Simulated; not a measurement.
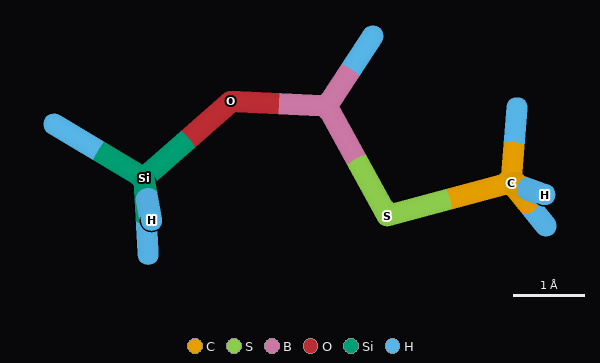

Figure 1. The input geometry (stick view, seen at a tilt).

# Run report: CH₇BOSSi, molecular dynamics (part 1 of 2)

System: CH₇BOSSi, SMILES CSBO[SiH3].
Method: RKS r2SCAN-rvv10/6-31G*.

The geometry comes from this level: PBE0-D4/def2-TZVP.

### What the program printed
```
Functional definition: r2SCAN+rVV10
  name "r2SCAN+rVV10"
  cite "Furness, Kaplan, Ning, Perdew & Sun, J. Phys. Chem. Lett. 11, 8208 (2020) doi:10.1021/acs.jpclett.0c02405"
  cite "Furness, Kaplan, Ning, Perdew & Sun, J. Phys. Chem. Lett. 11, 9248 (2020) doi:10.1021/acs.jpclett.0c03077"
  cite "Vydrov & Van Voorhis, J. Chem. Phys. 133, 244103 (2010) doi:10.1063/1.3521275"
  cite "Sabatini, Gorni & de Gironcoli, Phys. Rev. B 87, 041108(R) (2013) doi:10.1103/PhysRevB.87.041108"
  cite "Ning et al., Phys. Rev. B 106, 075422 (2022) doi:10.1103/PhysRevB.106.075422"
  parent "r2scan"
  parameter k0 = 0.174
  parameter k1 = 0.065
  parameter a1 = 4.9479
  exchange = r2scan_x(k0 = k0, k1 = k1, a1 = a1)
  correlation = r2scan_c + rvv10(11.95, 0.0093)
1175 factors; their error is unknown
mean field evaluation 1: about -22576.9505 eV, gradient 5.6e1 eV
mean field evaluation 2: about -22561.8409 eV, gradient 1.0e2 eV
mean field evaluation 4: about -22583.0548 eV, gradient 5.7e0 eV
mean field evaluation 8: about -22583.1359 eV, gradient 1.5e-1 eV
mean field evaluation 16: about -22583.0452 eV, gradient 1.4e-4 eV
mean field -22583.04524082 eV, -829.9116052624 hartree, gradient 1.6e-5 eV, S^2 0.000000; 0 other end points of the search recorded, 0 dependent functions left out
the calculation of the forces begins
reference -22583.04525116 eV, -829.9116056421 hartree; 28, 28 occupied and 69, 69 virtual orbitals, 1175 factors
md step     0: t =     0.00 fs  T =   916.7 K  F+E_penalty+E_count = -22583.04524082 eV  E_kin = 1.421860 eV  (29 SCF iters)
these checks for a lower state are left out or cut short: starts, cluster_reference, orbital_swaps, neighbouring_geometries, increment
1175 factors; their error is unknown
mean field -22582.90751942 eV, -829.9065440941 hartree, gradient 1.4e-5 eV, S^2 0.000000; 0 other end points of the search recorded, 0 dependent functions left out
[... from here on the field's lines of each further geometry are left out, up to the last ...]
md step     1: t =     1.00 fs  T =   911.1 K  F+E_penalty+E_count = -22582.90751942 eV  E_kin = 1.413221 eV  (32 SCF iters)
md step     2: t =     2.00 fs  T =   740.9 K  F+E_penalty+E_count = -22582.62024453 eV  E_kin = 1.149273 eV  (31 SCF iters)
md step     3: t =     3.00 fs  T =   666.3 K  F+E_penalty+E_count = -22582.42967695 eV  E_kin = 1.033474 eV  (32 SCF iters)
md step     4: t =     4.00 fs  T =   701.0 K  F+E_penalty+E_count = -22582.45291374 eV  E_kin = 1.087314 eV  (32 SCF iters)
md step     5: t =     5.00 fs  T =   753.1 K  F+E_penalty+E_count = -22582.49579486 eV  E_kin = 1.168073 eV  (32 SCF iters)
md step     6: t =     6.00 fs  T =   749.0 K  F+E_penalty+E_count = -22582.38828347 eV  E_kin = 1.161857 eV  (31 SCF iters)
md step     7: t =     7.00 fs  T =   613.6 K  F+E_penalty+E_count = -22582.16940610 eV  E_kin = 0.951764 eV  (31 SCF iters)
md step     8: t =     8.00 fs  T =   506.8 K  F+E_penalty+E_count = -22581.98242919 eV  E_kin = 0.786084 eV  (31 SCF iters)
md step     9: t =     9.00 fs  T =   456.5 K  F+E_penalty+E_count = -22581.92886980 eV  E_kin = 0.708102 eV  (31 SCF iters)
md step    10: t =    10.00 fs  T =   493.8 K  F+E_penalty+E_count = -22582.00975768 eV  E_kin = 0.765921 eV  (32 SCF iters)
md step    11: t =    11.00 fs  T =   530.6 K  F+E_penalty+E_count = -22582.11159085 eV  E_kin = 0.823063 eV  (32 SCF iters)
md step    12: t =    12.00 fs  T =   599.0 K  F+E_penalty+E_count = -22582.15969439 eV  E_kin = 0.929131 eV  (31 SCF iters)
md step    13: t =    13.00 fs  T =   632.5 K  F+E_penalty+E_count = -22582.20352921 eV  E_kin = 0.981052 eV  (31 SCF iters)
md step    14: t =    14.00 fs  T =   706.3 K  F+E_penalty+E_count = -22582.34928062 eV  E_kin = 1.095633 eV  (32 SCF iters)
md step    15: t =    15.00 fs  T =   817.9 K  F+E_penalty+E_count = -22582.51265113 eV  E_kin = 1.268640 eV  (32 SCF iters)
md step    16: t =    16.00 fs  T =   925.6 K  F+E_penalty+E_count = -22582.53848681 eV  E_kin = 1.435793 eV  (31 SCF iters)
md step    17: t =    17.00 fs  T =   854.7 K  F+E_penalty+E_count = -22582.44729184 eV  E_kin = 1.325808 eV  (31 SCF iters)
md step    18: t =    18.00 fs  T =   793.7 K  F+E_penalty+E_count = -22582.41196545 eV  E_kin = 1.231080 eV  (30 SCF iters)
md step    19: t =    19.00 fs  T =   811.3 K  F+E_penalty+E_count = -22582.47776147 eV  E_kin = 1.258450 eV  (30 SCF iters)
the calculation of the forces begins
reference -22582.55141621 eV, -829.8934575424 hartree; 28, 28 occupied and 69, 69 virtual orbitals, 1175 factors
1175 factors; their error is unknown
mean field evaluation 192: about -22582.5514 eV, gradient 3.1e-2 eV
mean field -22582.55140559 eV, -829.8934571521 hartree, gradient 1.6e-5 eV, S^2 0.000000; 1 other end points of the search recorded, 0 dependent functions left out
the calculation of the forces begins
reference -22582.55141621 eV, -829.8934575424 hartree; 28, 28 occupied and 69, 69 virtual orbitals, 1175 factors
md step    20: t =    20.00 fs  T =   877.6 K  F+E_penalty+E_count = -22582.55140559 eV  E_kin = 1.361300 eV  (30 SCF iters)
```

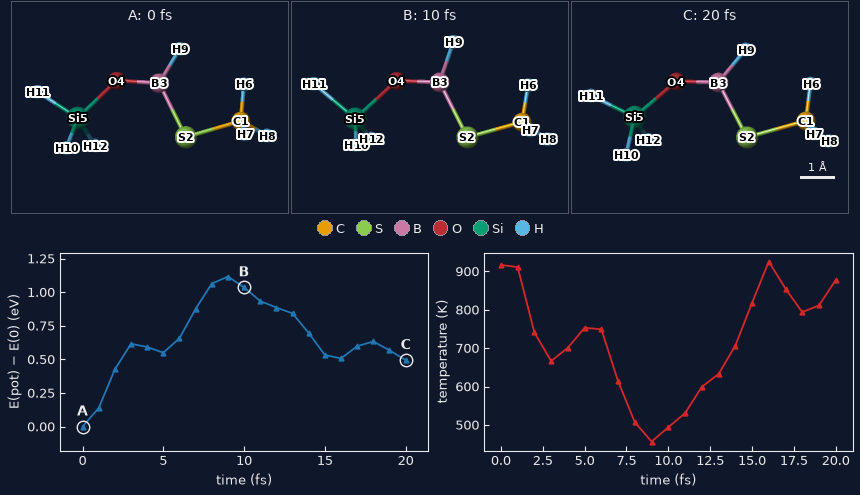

Figure 2. Frames of the molecular dynamics (ball-and-stick, seen at a tilt) above the curves, on which the letters mark them. The trajectory kept here has 21 frames over 20 fs. The temperature starts at 917 K, ranges from 457 to 926 K and averages 731 K over the second half. The potential energy ends 0.494 eV above its first value. After an unweighted best fit of the last frame on the first, the root-mean-square displacement is 0.21 Å.

```
Total energy: -22582.55141621 eV, -829.8934575424 hartree
Atom 0 at    -2.357327     0.538348     1.240895 Å, force    -0.242016     0.652570     0.930175 eV/Å
Atom 1 at    -0.556813     0.641587     0.901554 Å, force     0.421199    -0.342623    -0.821221 eV/Å
Atom 2 at    -0.259051    -0.710971    -0.368909 Å, force    -1.636458     0.392988     1.015658 eV/Å
Atom 3 at     0.902745    -0.801702    -1.053368 Å, force     0.777442     0.061807    -0.321067 eV/Å
Atom 4 at     2.387561     0.033753    -1.278996 Å, force    -1.035331     0.638272     1.135925 eV/Å
Atom 5 at    -2.823633    -0.260352     0.610589 Å, force     0.202891     0.517822     0.750044 eV/Å
Atom 6 at    -2.443374     0.397215     2.370043 Å, force    -0.244577    -0.277974    -1.488157 eV/Å
Atom 7 at    -2.821282     1.548829     1.028804 Å, force     0.448401    -1.084761    -0.054872 eV/Å
Atom 8 at    -1.318038    -1.454586    -0.422607 Å, force     1.740078     0.565604    -0.523700 eV/Å
Atom 9 at     2.984400     0.439153     0.035058 Å, force    -0.235468    -0.219209    -0.048573 eV/Å
Atom 10 at     3.415740    -0.731844    -1.954835 Å, force     0.090395    -0.743557    -0.432611 eV/Å
Atom 11 at     2.206846     1.311770    -2.018122 Å, force    -0.286556    -0.160939    -0.141601 eV/Å
Dipole moment:    -0.047004    -0.013062    -0.101900 e Å
```

### Trajectory as extended XYZ (Å, eV, eV/Å), 21 frames, from step=0 to step=20
```
12
Properties=species:S:1:pos:R:3:forces:R:3 step=0 time_fs=0.0 energy=-22583.04524 temperature=916.7
C    -2.1474    0.4228    1.3885   -0.1805  -0.0107   0.0792
S    -0.4800    0.7060    0.7490    0.3559   0.2805   0.0192
B    -0.2368   -0.6896   -0.3599   -0.1264  -0.1145  -0.0141
O     0.9181   -0.8416   -1.0456   -0.2209  -0.3324  -0.1232
Si    2.3339    0.0064   -1.1589    0.2976   0.2121  -0.0012
H    -2.5692   -0.4726    0.9344   -0.0962  -0.1232  -0.0420
H    -2.1022    0.2982    2.4695   -0.0196  -0.0234   0.1453
H    -2.7727    1.2823    1.1506   -0.1047   0.1000  -0.0227
H    -1.1143   -1.4957   -0.4907   -0.0419  -0.0610  -0.0234
H     2.9628    0.1253    0.1804    0.0590   0.0143   0.0369
H     3.2155   -0.7553   -2.0725    0.0503  -0.0004  -0.0247
H     2.0694    1.3586   -1.7108    0.0273   0.0588  -0.0292
12
Properties=species:S:1:pos:R:3:forces:R:3 step=1 time_fs=1.0 energy=-22582.90752 temperature=911.1
C    -2.1456    0.4326    1.3857    0.0990  -0.4088  -0.2704
S    -0.4842    0.7032    0.7587    0.5273   0.1702  -0.1349
B    -0.2403   -0.6945   -0.3631    0.5951   0.5617   0.2081
O     0.9166   -0.8435   -1.0396    0.1278  -0.1208  -0.2988
Si    2.3443    0.0090   -1.1694   -1.2528   0.8794   0.7621
H    -2.5863   -0.4427    0.9436   -0.1976  -0.5816  -0.3747
H    -2.1364    0.2924    2.4410    0.1523  -0.0680   1.0900
H    -2.7600    1.2672    1.1539   -0.6260   0.9789  -0.2605
H    -1.0657   -1.4990   -0.5008   -0.8619  -0.6593  -0.0650
H     2.9091    0.1021    0.1894    0.2935   0.1314   0.1308
H     3.1583   -0.7296   -2.0543    1.0248  -0.7906  -0.9161
H     2.0649    1.3589   -1.7521    0.1185  -0.0926   0.1294
12
Properties=species:S:1:pos:R:3:forces:R:3 step=2 time_fs=2.0 energy=-22582.62024 temperature=740.9
C    -2.1447    0.4411    1.3831    0.1748  -0.6278  -0.4462
S    -0.4885    0.7007    0.7690    0.6831   0.0643  -0.2661
B    -0.2441   -0.6969   -0.3654    1.2187   1.0984   0.3680
O     0.9157   -0.8451   -1.0336    0.3932   0.0819  -0.4439
Si    2.3543    0.0124   -1.1792   -2.7229   1.5968   1.5436
H    -2.6047   -0.4163    0.9474   -0.2530  -0.9124  -0.6377
H    -2.1707    0.2825    2.4226    0.2565  -0.0682   1.6585
H    -2.7532    1.2615    1.1500   -0.9199   1.5246  -0.3693
H    -1.0241   -1.5076   -0.5136   -1.5296  -1.1616  -0.0945
H     2.8543    0.0810    0.1968    0.5199   0.2483   0.2327
H     3.1130   -0.7112   -2.0412    1.9629  -1.6198  -1.8393
H     2.0569    1.3561   -1.7984    0.2161  -0.2244   0.2942
12
Properties=species:S:1:pos:R:3:forces:R:3 step=3 time_fs=3.0 energy=-22582.42968 temperature=666.3
C    -2.1442    0.4479    1.3801   -0.3407  -0.3763  -0.3041
S    -0.4932    0.6982    0.7793    0.8382  -0.0636  -0.3935
B    -0.2483   -0.6990   -0.3679    1.5030   1.2572   0.4384
O     0.9155   -0.8465   -1.0284    0.5833   0.2770  -0.5523
Si    2.3631    0.0173   -1.1876   -3.6009   1.9208   1.8211
H    -2.6223   -0.3982    0.9477   -0.2361  -1.0222  -0.8002
H    -2.2071    0.2692    2.4185    0.3431   0.0424   1.5670
H    -2.7561    1.2740    1.1377   -0.6901   1.2827  -0.2413
H    -0.9915   -1.5306   -0.5310   -1.8052  -1.2959  -0.0601
H     2.8032    0.0689    0.2030    0.7095   0.3450   0.3149
H     3.0903   -0.7081   -2.0427    2.3893  -2.0212  -2.2384
H     2.0483    1.3529   -1.8448    0.3066  -0.3458   0.4485
12
Properties=species:S:1:pos:R:3:forces:R:3 step=4 time_fs=4.0 energy=-22582.45291 temperature=701.0
C    -2.1444    0.4543    1.3760   -1.4226  -0.0423   0.1301
S    -0.4982    0.6954    0.7893    0.9856  -0.1758  -0.5137
B    -0.2509   -0.6992   -0.3710    1.1952   0.7966   0.4130
O     0.9151   -0.8477   -1.0235    0.8168   0.4676  -0.6724
Si    2.3711    0.0233   -1.1951   -3.5929   1.4332   1.3601
H    -2.6443   -0.3911    0.9448   -0.0394  -0.7589  -0.7692
H    -2.2416    0.2554    2.4293    0.4585   0.2701   0.8295
H    -2.7684    1.3029    1.1213   -0.0939   0.4728   0.0526
H    -0.9722   -1.5698   -0.5510   -1.5408  -0.8320   0.0850
H     2.7612    0.0652    0.2106    0.8320   0.4110   0.2929
H     3.0924   -0.7270   -2.0661    2.0378  -1.6682  -1.7499
H     2.0430    1.3446   -1.8856    0.3637  -0.3740   0.5419
12
Properties=species:S:1:pos:R:3:forces:R:3 step=5 time_fs=5.0 energy=-22582.49579 temperature=753.1
C    -2.1455    0.4606    1.3702   -2.6412   0.1389   0.6253
S    -0.5038    0.6921    0.7994    1.1577  -0.2457  -0.6374
B    -0.2519   -0.6970   -0.3741    0.5554  -0.0782   0.3143
O     0.9145   -0.8488   -1.0190    1.0451   0.6401  -0.7880
Si    2.3783    0.0294   -1.2025   -3.0570   0.4434   0.5786
H    -2.6691   -0.3896    0.9339    0.2687  -0.2836  -0.5819
H    -2.2684    0.2440    2.4478    0.5687   0.5142  -0.1216
H    -2.7831    1.3408    1.1042    0.5187  -0.4207   0.3670
H    -0.9685   -1.6185   -0.5687   -0.9607   0.0271   0.2939
H     2.7306    0.0653    0.2206    0.8852   0.4562   0.1423
H     3.1129   -0.7647   -2.1039    1.2689  -0.8592  -0.7718
H     2.0418    1.3322   -1.9204    0.3905  -0.3325   0.5794
12
Properties=species:S:1:pos:R:3:forces:R:3 step=6 time_fs=6.0 energy=-22582.38828 temperature=749.0
C    -2.1483    0.4672    1.3624   -3.5062   0.2462   1.1682
S    -0.5090    0.6887    0.8094    1.3397  -0.3042  -0.7722
B    -0.2525   -0.6948   -0.3778   -0.0480  -0.9163   0.2180
O     0.9145   -0.8500   -1.0156    1.2259   0.7891  -0.8825
Si    2.3850    0.0360   -1.2106   -2.4510  -0.5710  -0.0205
H    -2.6852   -0.3875    0.9184    0.4634   0.0752  -0.4211
H    -2.2866    0.2331    2.4682    0.6375   0.7320  -1.0012
H    -2.7939    1.3797    1.0901    0.9336  -1.1146   0.5978
H    -0.9760   -1.6684   -0.5867   -0.3853   0.8841   0.4873
H     2.7098    0.0675    0.2339    0.8835   0.4853  -0.1342
H     3.1426   -0.8097   -2.1482    0.5165  -0.0332   0.1708
H     2.0469    1.3210   -1.9516    0.3903  -0.2727   0.5894
12
Properties=species:S:1:pos:R:3:forces:R:3 step=7 time_fs=7.0 energy=-22582.16941 temperature=613.6
C    -2.1540    0.4738    1.3536   -3.8814   0.2827   1.5972
S    -0.5129    0.6852    0.8186    1.4632  -0.3736  -0.8968
B    -0.2533   -0.6941   -0.3814   -0.4141  -1.4822   0.1457
O     0.9156   -0.8510   -1.0133    1.3113   0.9036  -0.9417
Si    2.3910    0.0424   -1.2192   -1.9788  -1.4146  -0.3249
H    -2.6961   -0.3810    0.8994    0.5382   0.2754  -0.3153
H    -2.2978    0.2234    2.4825    0.6437   0.8821  -1.6078
H    -2.7959    1.4123    1.0818    1.1023  -1.5085   0.7147
H    -0.9872   -1.7114   -0.6036    0.0243   1.5029   0.6241
H     2.6926    0.0725    0.2475    0.8733   0.5020  -0.4302
H     3.1730   -0.8521   -2.1939   -0.0395   0.5969   0.8717
H     2.0587    1.3091   -1.9787    0.3575  -0.1667   0.5633
12
Properties=species:S:1:pos:R:3:forces:R:3 step=8 time_fs=8.0 energy=-22581.98243 temperature=506.8
C    -2.1623    0.4799    1.3442   -3.8494   0.2614   1.8068
S    -0.5173    0.6817    0.8269    1.5769  -0.4380  -1.0187
B    -0.2553   -0.6951   -0.3845   -0.5279  -1.7359   0.1058
O     0.9168   -0.8517   -1.0128    1.2948   0.9834  -0.9640
Si    2.3963    0.0479   -1.2278   -1.6926  -2.0420  -0.4366
H    -2.7014   -0.3691    0.8749    0.5000   0.3144  -0.2539
H    -2.3050    0.2196    2.4811    0.5935   0.9084  -1.8203
H    -2.7894    1.4311    1.0815    1.0507  -1.5693   0.6983
H    -0.9985   -1.7390   -0.6149    0.2543   1.8335   0.6906
H     2.6744    0.0769    0.2568    0.8859   0.5177  -0.6403
H     3.2006   -0.8879   -2.2331   -0.3972   1.0097   1.3192
H     2.0740    1.2983   -2.0010    0.3111  -0.0435   0.5132
```

The run behind this (12 atoms in its input) took 85 s on 4 threads of Arm Neoverse V1. Launch command: `dft run in.yaml --threads 4 --pin off --events-out ev --progress --plain --max-ram 10444MiB`. The host was shared, so the time is rough. The program was a development build.
